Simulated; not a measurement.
**Molecular dynamics, with input and output: C3H11BSi (part 1 of 2)**

- system: C3H11BSi, SMILES CBCC[SiH3]
- method: RKS PBE-d3bj/def2-SVP

The geometry comes from this level: PBE0-D4/def2-TZVP.

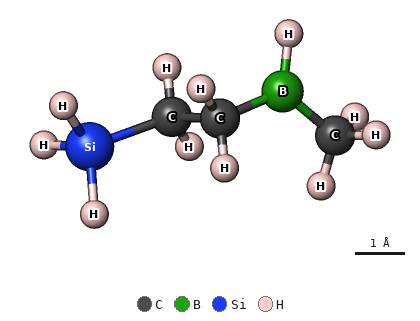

**Figure 1.** The input geometry (ball-and-stick view, seen at a tilt). Bond lengths as drawn: B–C 1.56 Å, B–H 1.20 Å, C–C 1.55 Å, C–H 1.09 to 1.10 Å, C–Si 1.88 Å and H–Si 1.49 Å.

## Results in brief

| quantity | value |
| --- | --- |
| outcome | finished |
| mean temperature over the second half | 164 K |
| trajectory | 50 steps, 25 fs |
| ensemble | nve |
| temperature in the input | 300 K |
| time step | 0.5 fs |
| potential energy (last step) | −11828.5274 eV |
| mean-field energy (last step) | −11828.1880 eV |
| dispersion energy (last step) | −0.3394 eV |
| SCF solution under orbital rotations (last step) | stable |
| largest force (length of the vector) (last step) | 2.255 eV/Å |
| dipole moment (last step) | 0.79 D |
| hardware | 4 threads of Intel Xeon, 15 GiB of memory available, shared host |
| wall time | 36 s (CPU time 2.2 min) |
| peak memory | 0.53 GiB |

## Remarks

So short a trajectory is not equilibrated.

## The input
```yaml
crystal:
  periodic: [false, false, false]
  atoms:
    - {symbol: C, position_ang: [-1.648723, 0.170702, -1.955110]}
    - {symbol: B, position_ang: [-0.417323, -0.615273, -1.413885]}
    - {symbol: C, position_ang: [-0.141644, -0.811665, 0.107935]}
    - {symbol: C, position_ang: [0.782428, 0.396643, 0.419446]}
    - {symbol: Si, position_ang: [1.310633, 0.424226, 2.219787]}
    - {symbol: H, position_ang: [-1.419467, 0.817968, -2.805563]}
    - {symbol: H, position_ang: [-2.203541, 0.734881, -1.201372]}
    - {symbol: H, position_ang: [-2.336600, -0.592191, -2.352831]}
    - {symbol: H, position_ang: [0.394129, -1.038015, -2.196602]}
    - {symbol: H, position_ang: [0.384969, -1.738464, 0.350548]}
    - {symbol: H, position_ang: [-1.038458, -0.751730, 0.732361]}
    - {symbol: H, position_ang: [1.682381, 0.369774, -0.205889]}
    - {symbol: H, position_ang: [0.277798, 1.342802, 0.192071]}
    - {symbol: H, position_ang: [2.043925, -0.828472, 2.547685]}
    - {symbol: H, position_ang: [0.110469, 0.510390, 3.095620]}
    - {symbol: H, position_ang: [2.196123, 1.585926, 2.509800]}
basis:
  gaussian: {orbitals: def2-SVP}
hamiltonian: {xc: {name: PBE}, dispersion: d3bj}
md: {timestep: 0.5 fs, n_steps: 50, ensemble: nve, temperature: 300, initial_velocities: maxwell_boltzmann, seed: 499}
```

Run as:
```bash
dft run in.yaml --threads 4 --pin off --events-out ev --progress --plain --max-ram 10444MiB
```

## Log
```
Functional definition: PBE
  name "PBE"
  cite "Perdew, Burke & Ernzerhof, Phys. Rev. Lett. 77, 3865 (1996) doi:10.1103/PhysRevLett.77.3865"
  parent pbe
  parameter kappa = 0.804
  parameter beta = 0.06672455060314922
  exchange = pbe_x(kappa = kappa, mu = beta*pi^2/3)
  correlation = pbe_c(beta = beta)
1462 factors; their error is unknown
mean field evaluation 1: about -11814.3327 eV, gradient 7.4e1 eV
mean field evaluation 2: about -11791.3064 eV, gradient 1.1e2 eV
mean field evaluation 4: about -11828.3161 eV, gradient 8.0e0 eV
mean field evaluation 8: about -11828.4774 eV, gradient 3.8e-1 eV
mean field evaluation 16: about -11828.4061 eV, gradient 1.7e-3 eV
mean field -11828.40606488 eV, -434.6859053027 hartree, gradient 2.4e-5 eV, S^2 0.000000; 0 other end points of the search recorded, 0 dependent functions left out
the calculation of the forces begins
reference -11828.40610744 eV, -434.6859068668 hartree; 24, 24 occupied and 105, 105 virtual orbitals, 1462 factors
md step     0: t =     0.00 fs  T =   300.0 K  F+E_penalty+E_count = -11828.74111629 eV  E_kin = 0.542892 eV  conserved = -11828.19822430 eV  (29 SCF iters)
these checks for a lower state are left out or cut short: starts, cluster_reference, orbital_swaps, neighbouring_geometries, increment
1462 factors; their error is unknown
mean field -11828.41116286 eV, -434.6860926499 hartree, gradient 1.1e-5 eV, S^2 0.000000; 0 other end points of the search recorded, 0 dependent functions left out
the calculation of the forces begins
reference -11828.41120543 eV, -434.6860942143 hartree; 24, 24 occupied and 105, 105 virtual orbitals, 1462 factors
md step     1: t =     0.50 fs  T =   302.7 K  F+E_penalty+E_count = -11828.74615146 eV  E_kin = 0.547787 eV  conserved = -11828.19836482 eV  (29 SCF iters)
[... from here on the SCF iterations and repeated set-up lines of each step are left out, up to the last step ...]
md step     2: t =     1.00 fs  T =   297.8 K  F+E_penalty+E_count = -11828.73714255 eV  E_kin = 0.538840 eV  conserved = -11828.19830220 eV  (29 SCF iters)
md step     3: t =     1.50 fs  T =   285.7 K  F+E_penalty+E_count = -11828.71512086 eV  E_kin = 0.517030 eV  conserved = -11828.19809060 eV  (29 SCF iters)
md step     4: t =     2.00 fs  T =   268.3 K  F+E_penalty+E_count = -11828.68338287 eV  E_kin = 0.485546 eV  conserved = -11828.19783737 eV  (29 SCF iters)
md step     5: t =     2.50 fs  T =   247.7 K  F+E_penalty+E_count = -11828.64591298 eV  E_kin = 0.448288 eV  conserved = -11828.19762475 eV  (29 SCF iters)
md step     6: t =     3.00 fs  T =   225.8 K  F+E_penalty+E_count = -11828.60611306 eV  E_kin = 0.408640 eV  conserved = -11828.19747287 eV  (29 SCF iters)
md step     7: t =     3.50 fs  T =   204.0 K  F+E_penalty+E_count = -11828.56645058 eV  E_kin = 0.369098 eV  conserved = -11828.19735300 eV  (29 SCF iters)
md step     8: t =     4.00 fs  T =   183.2 K  F+E_penalty+E_count = -11828.52883788 eV  E_kin = 0.331603 eV  conserved = -11828.19723442 eV  (29 SCF iters)
md step     9: t =     4.50 fs  T =   164.6 K  F+E_penalty+E_count = -11828.49506614 eV  E_kin = 0.297947 eV  conserved = -11828.19711901 eV  (29 SCF iters)
md step    10: t =     5.00 fs  T =   149.1 K  F+E_penalty+E_count = -11828.46679660 eV  E_kin = 0.269758 eV  conserved = -11828.19703845 eV  (29 SCF iters)
md step    11: t =     5.50 fs  T =   137.1 K  F+E_penalty+E_count = -11828.44512747 eV  E_kin = 0.248100 eV  conserved = -11828.19702737 eV  (29 SCF iters)
md step    12: t =     6.00 fs  T =   128.8 K  F+E_penalty+E_count = -11828.43011077 eV  E_kin = 0.233014 eV  conserved = -11828.19709696 eV  (30 SCF iters)
md step    13: t =     6.50 fs  T =   123.4 K  F+E_penalty+E_count = -11828.42061326 eV  E_kin = 0.223390 eV  conserved = -11828.19722372 eV  (29 SCF iters)
md step    14: t =     7.00 fs  T =   120.1 K  F+E_penalty+E_count = -11828.41470078 eV  E_kin = 0.217346 eV  conserved = -11828.19735447 eV  (29 SCF iters)
md step    15: t =     7.50 fs  T =   117.7 K  F+E_penalty+E_count = -11828.41044738 eV  E_kin = 0.213018 eV  conserved = -11828.19742955 eV  (29 SCF iters)
md step    16: t =     8.00 fs  T =   115.7 K  F+E_penalty+E_count = -11828.40681834 eV  E_kin = 0.209403 eV  conserved = -11828.19741506 eV  (29 SCF iters)
md step    17: t =     8.50 fs  T =   114.3 K  F+E_penalty+E_count = -11828.40415673 eV  E_kin = 0.206831 eV  conserved = -11828.19732523 eV  (29 SCF iters)
md step    18: t =     9.00 fs  T =   114.2 K  F+E_penalty+E_count = -11828.40392452 eV  E_kin = 0.206699 eV  conserved = -11828.19722577 eV  (29 SCF iters)
md step    19: t =     9.50 fs  T =   116.3 K  F+E_penalty+E_count = -11828.40769903 eV  E_kin = 0.210500 eV  conserved = -11828.19719853 eV  (29 SCF iters)
md step    20: t =    10.00 fs  T =   120.8 K  F+E_penalty+E_count = -11828.41593534 eV  E_kin = 0.218641 eV  conserved = -11828.19729416 eV  (29 SCF iters)
md step    21: t =    10.50 fs  T =   127.0 K  F+E_penalty+E_count = -11828.42724914 eV  E_kin = 0.229762 eV  conserved = -11828.19748716 eV  (29 SCF iters)
md step    22: t =    11.00 fs  T =   133.2 K  F+E_penalty+E_count = -11828.43880014 eV  E_kin = 0.241115 eV  conserved = -11828.19768547 eV  (29 SCF iters)
md step    23: t =    11.50 fs  T =   138.1 K  F+E_penalty+E_count = -11828.44766782 eV  E_kin = 0.249886 eV  conserved = -11828.19778230 eV  (29 SCF iters)
md step    24: t =    12.00 fs  T =   140.8 K  F+E_penalty+E_count = -11828.45244653 eV  E_kin = 0.254724 eV  conserved = -11828.19772205 eV  (29 SCF iters)
md step    25: t =    12.50 fs  T =   141.8 K  F+E_penalty+E_count = -11828.45406150 eV  E_kin = 0.256521 eV  conserved = -11828.19754067 eV  (30 SCF iters)
md step    26: t =    13.00 fs  T =   142.5 K  F+E_penalty+E_count = -11828.45523017 eV  E_kin = 0.257885 eV  conserved = -11828.19734522 eV  (30 SCF iters)
md step    27: t =    13.50 fs  T =   144.6 K  F+E_penalty+E_count = -11828.45887734 eV  E_kin = 0.261634 eV  conserved = -11828.19724304 eV  (30 SCF iters)
md step    28: t =    14.00 fs  T =   148.8 K  F+E_penalty+E_count = -11828.46653618 eV  E_kin = 0.269262 eV  conserved = -11828.19727388 eV  (30 SCF iters)
md step    29: t =    14.50 fs  T =   154.9 K  F+E_penalty+E_count = -11828.47772837 eV  E_kin = 0.280331 eV  conserved = -11828.19739710 eV  (29 SCF iters)
md step    30: t =    15.00 fs  T =   161.9 K  F+E_penalty+E_count = -11828.49052478 eV  E_kin = 0.292988 eV  conserved = -11828.19753695 eV  (29 SCF iters)
md step    31: t =    15.50 fs  T =   168.6 K  F+E_penalty+E_count = -11828.50265590 eV  E_kin = 0.305018 eV  conserved = -11828.19763831 eV  (29 SCF iters)
md step    32: t =    16.00 fs  T =   173.9 K  F+E_penalty+E_count = -11828.51236239 eV  E_kin = 0.314672 eV  conserved = -11828.19769042 eV  (30 SCF iters)
md step    33: t =    16.50 fs  T =   177.3 K  F+E_penalty+E_count = -11828.51861964 eV  E_kin = 0.320908 eV  conserved = -11828.19771191 eV  (29 SCF iters)
md step    34: t =    17.00 fs  T =   178.6 K  F+E_penalty+E_count = -11828.52091596 eV  E_kin = 0.323192 eV  conserved = -11828.19772387 eV  (30 SCF iters)
md step    35: t =    17.50 fs  T =   177.5 K  F+E_penalty+E_count = -11828.51898697 eV  E_kin = 0.321260 eV  conserved = -11828.19772702 eV  (30 SCF iters)
md step    36: t =    18.00 fs  T =   174.1 K  F+E_penalty+E_count = -11828.51281738 eV  E_kin = 0.315119 eV  conserved = -11828.19769885 eV  (30 SCF iters)
md step    37: t =    18.50 fs  T =   168.7 K  F+E_penalty+E_count = -11828.50295139 eV  E_kin = 0.305339 eV  conserved = -11828.19761221 eV  (30 SCF iters)
md step    38: t =    19.00 fs  T =   162.1 K  F+E_penalty+E_count = -11828.49087673 eV  E_kin = 0.293419 eV  conserved = -11828.19745787 eV  (30 SCF iters)
md step    39: t =    19.50 fs  T =   155.8 K  F+E_penalty+E_count = -11828.47912246 eV  E_kin = 0.281858 eV  conserved = -11828.19726479 eV  (29 SCF iters)
md step    40: t =    20.00 fs  T =   151.2 K  F+E_penalty+E_count = -11828.47077346 eV  E_kin = 0.273672 eV  conserved = -11828.19710130 eV  (29 SCF iters)
md step    41: t =    20.50 fs  T =   150.0 K  F+E_penalty+E_count = -11828.46841574 eV  E_kin = 0.271370 eV  conserved = -11828.19704619 eV  (29 SCF iters)
md step    42: t =    21.00 fs  T =   152.4 K  F+E_penalty+E_count = -11828.47295898 eV  E_kin = 0.275818 eV  conserved = -11828.19714135 eV  (29 SCF iters)
md step    43: t =    21.50 fs  T =   157.9 K  F+E_penalty+E_count = -11828.48303464 eV  E_kin = 0.285680 eV  conserved = -11828.19735471 eV  (30 SCF iters)
md step    44: t =    22.00 fs  T =   164.6 K  F+E_penalty+E_count = -11828.49548697 eV  E_kin = 0.297899 eV  conserved = -11828.19758806 eV  (29 SCF iters)
md step    45: t =    22.50 fs  T =   170.8 K  F+E_penalty+E_count = -11828.50684467 eV  E_kin = 0.309115 eV  conserved = -11828.19772957 eV  (29 SCF iters)
md step    46: t =    23.00 fs  T =   175.3 K  F+E_penalty+E_count = -11828.51497591 eV  E_kin = 0.317250 eV  conserved = -11828.19772546 eV  (29 SCF iters)
md step    47: t =    23.50 fs  T =   178.1 K  F+E_penalty+E_count = -11828.51986833 eV  E_kin = 0.322246 eV  conserved = -11828.19762183 eV  (29 SCF iters)
md step    48: t =    24.00 fs  T =   179.8 K  F+E_penalty+E_count = -11828.52296151 eV  E_kin = 0.325431 eV  conserved = -11828.19753070 eV  (30 SCF iters)
md step    49: t =    24.50 fs  T =   181.2 K  F+E_penalty+E_count = -11828.52552288 eV  E_kin = 0.327980 eV  conserved = -11828.19754286 eV  (29 SCF iters)
these checks for a lower state are left out or cut short: starts, cluster_reference, orbital_swaps, neighbouring_geometries, increment
1462 factors; their error is unknown
mean field -11828.18794582 eV, -434.6778895750 hartree, gradient 1.2e-5 eV, S^2 0.000000; 0 other end points of the search recorded, 0 dependent functions left out
the calculation of the forces begins
reference -11828.18798787 eV, -434.6778911206 hartree; 24, 24 occupied and 105, 105 virtual orbitals, 1462 factors
1462 factors; their error is unknown
mean field evaluation 416: about -11789.5438 eV, gradient 1.2e2 eV
mean field -11828.18794582 eV, -434.6778895750 hartree, gradient 1.6e-5 eV, S^2 0.000000; 1 other end points of the search recorded, 0 dependent functions left out
the calculation of the forces begins
reference -11828.18798787 eV, -434.6778911206 hartree; 24, 24 occupied and 105, 105 virtual orbitals, 1462 factors
md step    50: t =    25.00 fs  T =   182.2 K  F+E_penalty+E_count = -11828.52733911 eV  E_kin = 0.329685 eV  conserved = -11828.19765444 eV  (29 SCF iters)
```
